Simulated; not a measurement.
# Geometry relaxation of Ti₈HO₁₆ (part 1 of 2)

The run: geometry relaxation of Ti₈HO₁₆ (defect cell, 25 atoms in the cell). Method and program: DFT PBE, scalar-relativistic, plane waves, PAW, PAW set soft_1, spin-polarised.

The structure derives from an entry of the Crystallography Open Database. It belongs to a series of runs on one base structure; here: start relaxed. Figures and captions count atoms from 1; the log counts them from 0 in places.

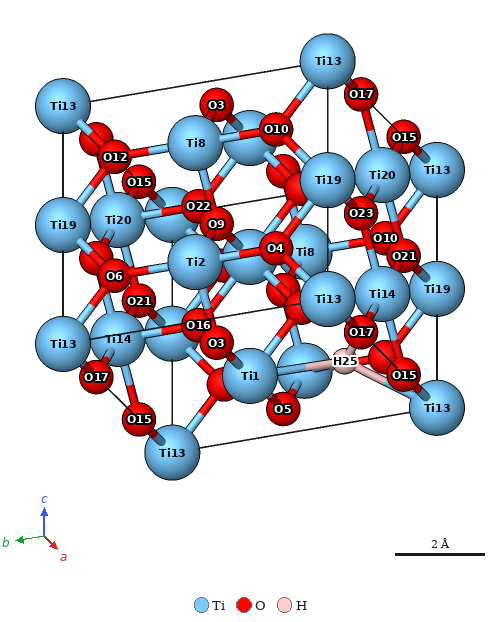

Figure 1. The structure as given in the input (ball-and-stick view of the cell of the calculation, seen at an oblique angle; atoms are numbered from 1 in the order of the input). An atom can appear more than once, as a periodic image.

**The input**
```yaml
accuracy: low
crystal:
  lattice:
    - [-4.5922, -4.5922, 0.0]
    - [4.5922, -4.5922, 0.0]
    - [0.0, 0.0, 5.9148]
  atoms:
    - { symbol: Ti, position: [0.5, 0.5, 0.0] }
    - { symbol: Ti, position: [0.0, 0.5, 0.25] }
    - { symbol: O, position: [0.19504, 0.5, 0.0] }
    - { symbol: O, position: [0.0, 0.19504, 0.25] }
    - { symbol: O, position: [0.80496, 0.5, 0.0] }
    - { symbol: O, position: [0.0, 0.80496, 0.25] }
    - { symbol: Ti, position: [0.5, 0.5, 0.5] }
    - { symbol: Ti, position: [0.0, 0.5, 0.75] }
    - { symbol: O, position: [0.19504, 0.5, 0.5] }
    - { symbol: O, position: [0.0, 0.19504, 0.75] }
    - { symbol: O, position: [0.80496, 0.5, 0.5] }
    - { symbol: O, position: [0.0, 0.80496, 0.75] }
    - { symbol: Ti, position: [0.0, 0.0, 0.0] }
    - { symbol: Ti, position: [0.5, 0.0, 0.25] }
    - { symbol: O, position: [0.69504, 0.0, 0.0] }
    - { symbol: O, position: [0.5, 0.69504, 0.25] }
    - { symbol: O, position: [0.30496, 0.0, 0.0] }
    - { symbol: O, position: [0.5, 0.30496, 0.25] }
    - { symbol: Ti, position: [0.0, 0.0, 0.5] }
    - { symbol: Ti, position: [0.5, 0.0, 0.75] }
    - { symbol: O, position: [0.69504, 0.0, 0.5] }
    - { symbol: O, position: [0.5, 0.69504, 0.75] }
    - { symbol: O, position: [0.30496, 0.0, 0.5] }
    - { symbol: O, position: [0.5, 0.30496, 0.75] }
    - { symbol: H, position: [0.7424815, 0.242182, 0.1236876], spin: 1.0 }
magnetization:
  spin_polarized: true
basis:
  ecutwfc: 420.0
kpoints:
  mp_grid: { grid: [2, 2, 2] }
hamiltonian:
  xc: pbe
  pseudopotentials: { kind: paw, paw: { folder: soft_1 } }
scf:
  occupations: { method: fermi_dirac, width: 0.02 }
  lower_state_search: "off"
relax:
  f_tol: 0.08
  max_steps: 25
  adjacent_minimum: "off"
```

Run on 4 threads of Arm Neoverse V2, 24 GiB of memory available, shared host.

Launched with:
```bash
dft run input.yaml --threads 4 --pin off --max-ram 10240MiB --backend cpu --events-out ev --progress --plain --runs-dir out
```

**What the program printed**
```
Engine: dft, aarch64-unknown-linux-gnu
Pseudopotentials: kind: paw
Pseudopotential: Ti, paw, valence charge 12, recommended cutoff 420 eV (normal), [file]
Pseudopotential: O, paw, valence charge 6, recommended cutoff 420 eV (normal), [file]
Pseudopotential: H, paw, valence charge 1, recommended cutoff 420 eV (normal), [file]
Functional definition: PBE
  parameter kappa = 0.804
  parameter beta = 0.06672455060314922
  exchange = pbe_x(kappa = kappa, mu = beta*pi^2/3)
  correlation = pbe_c(beta = beta)
Crystal: 25 atoms, lattice volume = 249.466 Å³
Basis set: ecut = 420 eV, 4895 PW (Γ), exchange–correlation on 90×90×80 points (8 copies of the dense FFT grid, shifted against one another)
Bands: 122, of which v1, the nominal top of the filled ones, is band 97 counted from 1 (96 counted from 0)
Symmetry: 1 space group operations
Space group: P1 (ITA 1), of the structure as read, at distance tolerance 6.3e-5 Å
Magnetic group: BNS 1.1 (UNI 1), of the structure as read, at distance tolerance 6.3e-5 Å
k-points: 8
Non-local potential: Ti, projectors of the file, l = 0: 3, l = 1: 2, l = 2: 3, l = 3: 1
Non-local potential: O, projectors of the file, l = 0: 2, l = 1: 2, l = 2: 1
Non-local potential: H, projectors of the file, l = 0: 2, l = 1: 1
PAW form: soft (Blöchl's): semilocal exchange-correlation on the pseudo side does not see the compensation charge
PAW one-centre angular grid: Ti, 590 points (default); XC on 64 Gauss nodes
PAW one-centre angular grid: O, 110 points (default); XC on 64 Gauss nodes
PAW one-centre angular grid: H, 110 points (default); XC on 64 Gauss nodes
Initial density: superposition of atomic densities (chi_scale 0.1, normalization cell, long waves kept (reshape's long-wave potential 0.02 eV rms))
Starting moments: Σ|m| = 1 μB on 1 of 25 sites
Initial wavefunctions: pseudopotential atomic-orbital guess
Functional: x = pbe(κ = 0.804, μ = 0.2195149727645171), c = pbe(β = 0.06672455060314922)
SCF iter   1: F=—  HF=-29123.168841 eV  |F-HF|=—  |Δ(HF+E_count)|=         —  Δρ=3.56e-2 (↑3.56e-2 ↓3.14e-2)  dr2=1.05e1  dr2_m=2.48e-1  M=0.242 μB ∫|m|=0.495 μB  β_m=0.30  ethr=3.10e-3  ⟨swp⟩=4.5  Hψ=6204  notcnv=0  defer=24
preconditioner: auto → Kerker (q_TF=auto, 2.614 Å⁻¹)  [metal: Δε(μ)=0.004 eV  Ē_g=9.804 eV  σ=0.020 eV  W_gap=0.04  n_scr=80 (ndim 8)  ℏωp=26.7 eV  f_vac=0.000  D(μ)=20.42/eV (n_scr^D=234)]
spin=Collinear: Kerker preconditioning applied to the charge; magnetization (m = ρ↑ − ρ↓) channel mixes plain (no charge-response kernel on spin).
SCF iter   2: F=—  HF=-29122.528389 eV  |F-HF|=—  |Δ(HF+E_count)|=   6.40e-1  Δρ=2.45e-2 (↑2.45e-2 ↓2.09e-2)  dr2=4.84e0  dr2_m=1.35e-1  M=0.254 μB ∫|m|=0.489 μB  β_m=0.30  ethr=3.10e-3  ⟨swp⟩=2.0  Hψ=2735  notcnv=0  defer=252
SCF iter   3: F=—  HF=-29122.134069 eV  |F-HF|=—  |Δ(HF+E_count)|=   3.94e-1  Δρ=1.33e-2 (↑1.33e-2 ↓1.16e-2)  dr2=1.33e0  dr2_m=5.76e-2  M=0.305 μB ∫|m|=0.507 μB  β_m=0.30  ethr=2.51e-3  ⟨swp⟩=2.3  Hψ=2639  notcnv=0  defer=252
SCF iter   4: F=—  HF=-29122.111852 eV  |F-HF|=—  |Δ(HF+E_count)|=   2.22e-2  Δρ=7.50e-3 (↑6.40e-3 ↓7.50e-3)  dr2=4.30e-1  dr2_m=1.65e-2  M=0.452 μB ∫|m|=0.570 μB  β_m=0.30  ethr=6.87e-4  ⟨swp⟩=2.8  Hψ=3327  notcnv=0  defer=248
SCF iter   5: F=—  HF=-29122.144457 eV  |F-HF|=—  |Δ(HF+E_count)|=   3.26e-2  Δρ=5.80e-3 (↑4.03e-3 ↓5.80e-3)  dr2=1.61e-1  dr2_m=1.04e-2  M=0.523 μB ∫|m|=0.614 μB  β_m=0.30  ethr=2.23e-4  ⟨swp⟩=2.7  Hψ=2303  notcnv=0  defer=248
SCF iter   6: F=—  HF=-29122.214617 eV  |F-HF|=—  |Δ(HF+E_count)|=   7.02e-2  Δρ=4.29e-3 (↑4.29e-3 ↓2.71e-3)  dr2=8.07e-2  dr2_m=1.72e-2  M=0.407 μB ∫|m|=0.540 μB  β_m=0.30  ethr=8.34e-5  ⟨swp⟩=3.2  Hψ=3461  notcnv=0  defer=248
SCF iter   7: F=—  HF=-29122.224153 eV  |F-HF|=—  |Δ(HF+E_count)|=   9.54e-3  Δρ=2.98e-3 (↑2.98e-3 ↓2.30e-3)  dr2=1.69e-2  dr2_m=1.11e-2  M=0.435 μB ∫|m|=0.554 μB  β_m=0.30  ethr=4.18e-5  ⟨swp⟩=2.5  Hψ=2659  notcnv=0  defer=248
SCF iter   8: F=—  HF=-29122.238126 eV  |F-HF|=—  |Δ(HF+E_count)|=   1.40e-2  Δρ=2.05e-3 (↑2.05e-3 ↓1.98e-3)  dr2=5.53e-3  dr2_m=7.38e-3  M=0.449 μB ∫|m|=0.561 μB  β_m=0.30  ethr=8.74e-6  ⟨swp⟩=2.5  Hψ=2916  notcnv=0  defer=248
SCF iter   9: F=—  HF=-29122.248749 eV  |F-HF|=—  |Δ(HF+E_count)|=   1.06e-2  Δρ=1.68e-3 (↑1.68e-3 ↓1.50e-3)  dr2=1.01e-3  dr2_m=5.55e-3  M=0.457 μB ∫|m|=0.567 μB  β_m=0.30  ethr=2.86e-6  ⟨swp⟩=2.5  Hψ=2870  notcnv=0  defer=248
SCF iter  10: F=—  HF=-29122.254000 eV  |F-HF|=—  |Δ(HF+E_count)|=   5.25e-3  Δρ=1.42e-3 (↑1.42e-3 ↓1.27e-3)  dr2=4.40e-4  dr2_m=4.05e-3  M=0.465 μB ∫|m|=0.574 μB  β_m=0.30  ethr=5.22e-7  ⟨swp⟩=2.5  Hψ=3220  notcnv=0  defer=248
SCF iter  11: F=—  HF=-29122.257668 eV  |F-HF|=—  |Δ(HF+E_count)|=   3.67e-3  Δρ=1.19e-3 (↑1.19e-3 ↓1.10e-3)  dr2=2.47e-4  dr2_m=2.92e-3  M=0.472 μB ∫|m|=0.581 μB  β_m=0.30  ethr=2.28e-7  ⟨swp⟩=2.8  Hψ=3255  notcnv=0  defer=248
Mixer restart at iter 11: flushing history
spin-set hold released at iteration 11 (site moments contracting): the magnetisation degrees of freedom join the quasi-Newton model from the next iteration; the mixer history was flushed
SCF iter  12: F=—  HF=-29122.260188 eV  |F-HF|=—  |Δ(HF+E_count)|=   2.52e-3  Δρ=1.01e-3 (↑1.01e-3 ↓9.26e-4)  dr2=1.92e-4  dr2_m=2.11e-3  M=0.478 μB ∫|m|=0.587 μB  β_m=0.40  ethr=1.28e-7  ⟨swp⟩=3.1  Hψ=3071  notcnv=0  defer=248
SCF iter  13: F=—  HF=-29122.265316 eV  |F-HF|=—  |Δ(HF+E_count)|=   5.13e-3  Δρ=4.55e-4 (↑4.55e-4 ↓3.67e-4)  dr2=3.16e-4  dr2_m=3.53e-4  M=0.501 μB ∫|m|=0.612 μB  β_m=0.56  ethr=9.94e-8  ⟨swp⟩=4.3  Hψ=4441  notcnv=0  defer=248
SCF iter  14: F=—  HF=-29122.266132 eV  |F-HF|=—  |Δ(HF+E_count)|=   8.15e-4  Δρ=1.17e-4 (↑1.17e-4 ↓9.98e-5)  dr2=7.84e-5  dr2_m=1.50e-5  M=0.512 μB ∫|m|=0.628 μB  β_m=0.63  ethr=9.94e-8  ⟨swp⟩=3.3  Hψ=4172  notcnv=0  defer=243
iter 15 did not close the SCF: its close was put off for a magnetic moment that had not settled (scf_convergence_deferred on its scf_iter line)
SCF iter  15: F=-29122.266144 eV  HF=-29122.266155 eV  |F-HF|=1.03e-5  |Δ(HF+E_count)|=   2.30e-5  Δρ=5.11e-5 (↑4.49e-5 ↓5.11e-5)  dr2=1.90e-5  dr2_m=3.37e-6  M=0.513 μB ∫|m|=0.630 μB  β_m=0.74  ethr=4.06e-8  ⟨swp⟩=3.2  Hψ=4251  notcnv=0
iter 16 did not close the SCF: its close was put off for a magnetic moment that had not settled (scf_convergence_deferred on its scf_iter line)
SCF iter  16: F=-29122.266148 eV  HF=-29122.266158 eV  |F-HF|=1.06e-5  |Δ(HF+E_count)|=   3.82e-6  Δρ=4.23e-5 (↑4.23e-5 ↓1.90e-5)  dr2=1.37e-5  dr2_m=9.34e-7  M=0.513 μB ∫|m|=0.633 μB  β_m=0.73  ethr=9.83e-9  ⟨swp⟩=1.0  Hψ=4535  notcnv=0
iter 17 did not close the SCF: its close was put off for a magnetic moment that had not settled (scf_convergence_deferred on its scf_iter line)
SCF iter  17: F=-29122.266149 eV  HF=-29122.266159 eV  |F-HF|=9.79e-6  |Δ(HF+E_count)|=   1.85e-7  Δρ=3.17e-5 (↑3.17e-5 ↓1.97e-5)  dr2=1.12e-5  dr2_m=2.55e-7  M=0.514 μB ∫|m|=0.634 μB  β_m=0.61  ethr=7.09e-9  ⟨swp⟩=1.0  Hψ=4482  notcnv=0
SCF iter  18: F=-29122.266157 eV  HF=-29122.266158 eV  |F-HF|=7.28e-7  |Δ(HF+E_count)|=   6.44e-7  Δρ=9.78e-6 (↑9.78e-6 ↓9.71e-6)  dr2=1.30e-6  dr2_m=1.07e-7  M=0.514 μB ∫|m|=0.635 μB  ethr=5.80e-9  ⟨swp⟩=1.4  Hψ=3853  notcnv=0
SCF 1 converged in 18 iterations: F = -29122.266157 eV  dr2 = 1.30e-6
  greatest PAW one-centre occupation: 0.999 electrons in one spin orbital (limit 2), on the Ti atom at site 13 (counted from 0), in its partial waves of l = 0
relax step   1: F+E_penalty+E_count = -29122.26615713 eV  Δ(F+E_penalty+E_count) = +0.000e0 eV  max|allowed force component| = 1.445e0 eV/Å  Δτ_max = 0.0000 Å  (18 SCF iters, dr2 threshold 1.00e-4 eV, accepted)
Initial density: handed on by an earlier stage of this run
Starting moments: Σ|m| = 1 μB on 1 of 25 sites; this step starts from the density that it was given
Initial wavefunctions: those handed on with the density
[...]
preconditioner: auto → Kerker (q_TF=auto, 2.614 Å⁻¹)  [metal: Δε(μ)=0.027 eV  Ē_g=9.719 eV  σ=0.020 eV  W_gap=0.32  n_scr=80 (ndim 8)  ℏωp=26.7 eV  f_vac=0.018  D(μ)=13.57/eV (n_scr^D=136)]
spin=Collinear: Kerker preconditioning applied to the charge; magnetization (m = ρ↑ − ρ↓) channel mixes plain (no charge-response kernel on spin).
  greatest PAW one-centre occupation: 0.999 electrons in one spin orbital (limit 2), on the Ti atom at site 19 (counted from 0), in its partial waves of l = 0
relax step   2: F+E_penalty+E_count = -29122.78222437 eV  Δ(F+E_penalty+E_count) = -5.161e-1 eV  max|allowed force component| = 9.580e-1 eV/Å  Δτ_max = 0.0961 Å  (10 SCF iters, dr2 threshold 1.00e-4 eV, accepted)
preconditioner: auto → Resta (q_TF=auto, 2.614 Å⁻¹)  ε∞=8.6  [insulator: Δε(μ)=0.060 eV  Ē_g=9.718 eV  σ=0.020 eV  W_gap=0.59  n_scr=80 (ndim 8)  ℏωp=26.7 eV  f_vac=0.020  D(μ)=6.67/eV (n_scr^D=40)  ε∞_Penn≈8.6]
spin=Collinear: Resta preconditioning applied to the charge; magnetization (m = ρ↑ − ρ↓) channel mixes plain (no charge-response kernel on spin).
relax step   3: F+E_penalty+E_count = -29123.24037949 eV  Δ(F+E_penalty+E_count) = -4.582e-1 eV  max|allowed force component| = 1.525e0 eV/Å  Δτ_max = 0.1936 Å  (10 SCF iters, dr2 threshold 5.74e-5 eV, accepted)
preconditioner: auto → Resta (q_TF=auto, 2.614 Å⁻¹)  ε∞=8.5  [insulator: Δε(μ)=0.088 eV  Ē_g=9.743 eV  σ=0.020 eV  W_gap=0.63  n_scr=80 (ndim 8)  ℏωp=26.7 eV  f_vac=0.020  D(μ)=5.68/eV (n_scr^D=30)  ε∞_Penn≈8.5]
spin=Collinear: Resta preconditioning applied to the charge; magnetization (m = ρ↑ − ρ↓) channel mixes plain (no charge-response kernel on spin).
relax step   4: F+E_penalty+E_count = -29123.75944566 eV  Δ(F+E_penalty+E_count) = -5.191e-1 eV  max|allowed force component| = 1.441e0 eV/Å  Δτ_max = 0.1924 Å  (9 SCF iters, dr2 threshold 1.00e-4 eV, accepted)
preconditioner: auto → Resta (q_TF=auto, 2.614 Å⁻¹)  ε∞=8.4  [insulator: Δε(μ)=0.059 eV  Ē_g=9.806 eV  σ=0.020 eV  W_gap=0.52  n_scr=80 (ndim 8)  ℏωp=26.7 eV  f_vac=0.019  D(μ)=6.51/eV (n_scr^D=40)  ε∞_Penn≈8.4]
spin=Collinear: Resta preconditioning applied to the charge; magnetization (m = ρ↑ − ρ↓) channel mixes plain (no charge-response kernel on spin).
relax step   5: F+E_penalty+E_count = -29123.96139207 eV  Δ(F+E_penalty+E_count) = -2.019e-1 eV  max|allowed force component| = 3.654e0 eV/Å  Δτ_max = 0.1951 Å  (9 SCF iters, dr2 threshold 1.00e-4 eV, accepted)
preconditioner: auto → Kerker (q_TF=auto, 2.614 Å⁻¹)  [metal: Δε(μ)=0.016 eV  Ē_g=9.791 eV  σ=0.020 eV  W_gap=0.20  n_scr=80 (ndim 8)  ℏωp=26.7 eV  f_vac=0.017  D(μ)=6.95/eV (n_scr^D=48)]
spin=Collinear: Kerker preconditioning applied to the charge; magnetization (m = ρ↑ − ρ↓) channel mixes plain (no charge-response kernel on spin).
relax step   6: F+E_penalty+E_count = -29124.40377050 eV  Δ(F+E_penalty+E_count) = -4.424e-1 eV  max|allowed force component| = 9.152e-1 eV/Å  Δτ_max = 0.2000 Å  (10 SCF iters, dr2 threshold 1.00e-4 eV, accepted)
preconditioner: auto → Kerker (q_TF=auto, 2.614 Å⁻¹)  [metal: Δε(μ)=0.027 eV  Ē_g=9.800 eV  σ=0.020 eV  W_gap=0.32  n_scr=80 (ndim 8)  ℏωp=26.7 eV  f_vac=0.016  D(μ)=6.65/eV (n_scr^D=40)]
spin=Collinear: Kerker preconditioning applied to the charge; magnetization (m = ρ↑ − ρ↓) channel mixes plain (no charge-response kernel on spin).
relax step   7: F+E_penalty+E_count = -29124.51725544 eV  Δ(F+E_penalty+E_count) = -1.135e-1 eV  max|allowed force component| = 1.949e-1 eV/Å  Δτ_max = 0.2000 Å  (10 SCF iters, dr2 threshold 5.25e-5 eV, accepted)
preconditioner: auto → Kerker (q_TF=auto, 2.614 Å⁻¹)  [metal: Δε(μ)=0.032 eV  Ē_g=9.801 eV  σ=0.020 eV  W_gap=0.38  n_scr=80 (ndim 8)  ℏωp=26.7 eV  f_vac=0.017  D(μ)=6.44/eV (n_scr^D=32)]
spin=Collinear: Kerker preconditioning applied to the charge; magnetization (m = ρ↑ − ρ↓) channel mixes plain (no charge-response kernel on spin).
relax step   8: F+E_penalty+E_count = -29124.54665010 eV  Δ(F+E_penalty+E_count) = -2.939e-2 eV  max|allowed force component| = 1.011e-1 eV/Å  Δτ_max = 0.1260 Å  (15 SCF iters, accepted)
preconditioner: auto → Resta (q_TF=auto, 2.614 Å⁻¹)  ε∞=8.4  [insulator: Δε(μ)=0.044 eV  Ē_g=9.803 eV  σ=0.020 eV  W_gap=0.50  n_scr=80 (ndim 8)  ℏωp=26.7 eV  f_vac=0.017  D(μ)=6.18/eV (n_scr^D=30)  ε∞_Penn≈8.4]
spin=Collinear: Resta preconditioning applied to the charge; magnetization (m = ρ↑ − ρ↓) channel mixes plain (no charge-response kernel on spin).
relax step   9: F+E_penalty+E_count = -29124.53270883 eV  Δ(F+E_penalty+E_count) = +1.394e-2 eV  max|allowed force component| = 3.213e-1 eV/Å  Δτ_max = 0.0357 Å  (12 SCF iters, rejected (line search))
preconditioner: auto → Kerker (q_TF=auto, 2.614 Å⁻¹)  [metal: Δε(μ)=0.043 eV  Ē_g=9.809 eV  σ=0.020 eV  W_gap=0.49  n_scr=80 (ndim 8)  ℏωp=26.7 eV  f_vac=0.017  D(μ)=6.25/eV (n_scr^D=32)]
spin=Collinear: Kerker preconditioning applied to the charge; magnetization (m = ρ↑ − ρ↓) channel mixes plain (no charge-response kernel on spin).
relax step  10: F+E_penalty+E_count = -29124.54972693 eV  Δ(F+E_penalty+E_count) = -3.077e-3 eV  max|allowed force component| = 2.393e-2 eV/Å  Δτ_max = 0.0178 Å  (12 SCF iters, accepted)
```

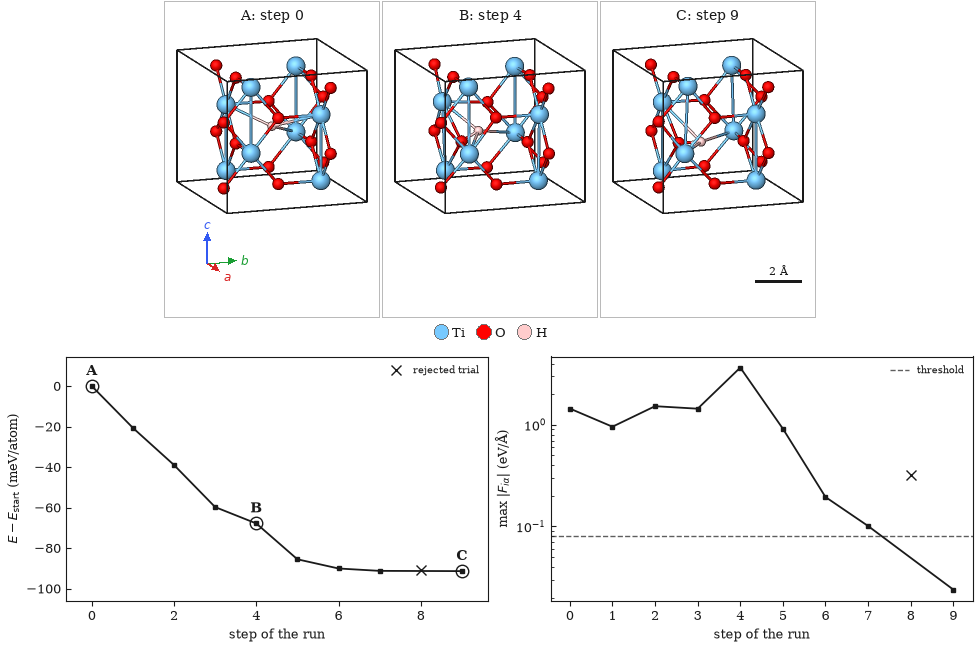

Figure 2. Frames of the relaxation (ball-and-stick view of the cell of the calculation (origin shifted), seen slightly off an axis) above the curves, on which the letters mark them (the first geometry is step 0 here and step 1 in the log).

The PBE relaxation behind this (25 atoms in its input) took 85 s of wall time on 4 threads of Arm Neoverse V2. The machine was shared with other jobs. The program was a development build.
